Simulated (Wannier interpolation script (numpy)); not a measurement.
# The intrinsic spin Hall effect of W

Tungsten (W), cubic, space group Pm3̄n (No. 223), a = 5.083 Å. Bands with spin–orbit coupling from PBE in the unnamed code were turned into Wannier functions on 3 × 3 × 3 k-points and interpolated to 48 × 48 × 48 for the sum, with Fermi occupations at 300 K. Here σ^z_xy means spin along z carried along x by a field along y, in units of (ħ/e) S/cm; papers that use ħ/2e print twice the number. In this cubic crystal one number holds for every such set of perpendicular axes, up to the sign.

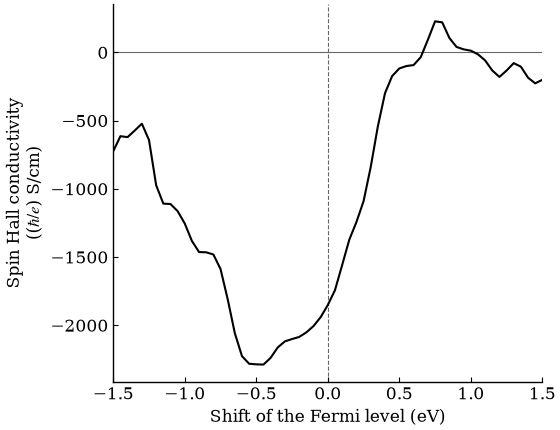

The spin Hall conductivity of the neutral crystal, at zero shift, is −1850 (ħ/e) S/cm. Within 0.1 eV to either side it lies between −2010 and −1560 (ħ/e) S/cm. The sign changes at about +0.65 and +1.00 eV. The curve lies farthest from zero at −0.45 eV, with −2290 (ħ/e) S/cm. Quantum ESPRESSO, with its own potentials, gives −1880 (ħ/e) S/cm for the same cell. Small kinks in the curve can come from the finite mesh. Across the transition series the intrinsic value tends to be negative up to about half filling of the d shell and positive beyond. W, with 6 valence electrons, follows that rule. The bands are held fixed while the Fermi level moves. Only the intrinsic part is computed, which comes from the bands of the perfect crystal; scattering at impurities adds to it in experiment. W normally takes another structure (Im3̄m).

The underlying crystal structure is not the ambient form of W, or its cell was measured under non-ambient conditions.

Measured cost: 7.7 min on 8 threads of Arm Neoverse V1, shared host (Wannier interpolation script, sums over meshes up to 48×48×48, PBE, spin-orbit, W, 8 atoms, k-mesh 3×3×3, cutoff 700 eV). The earlier runs whose files it reads are not counted.
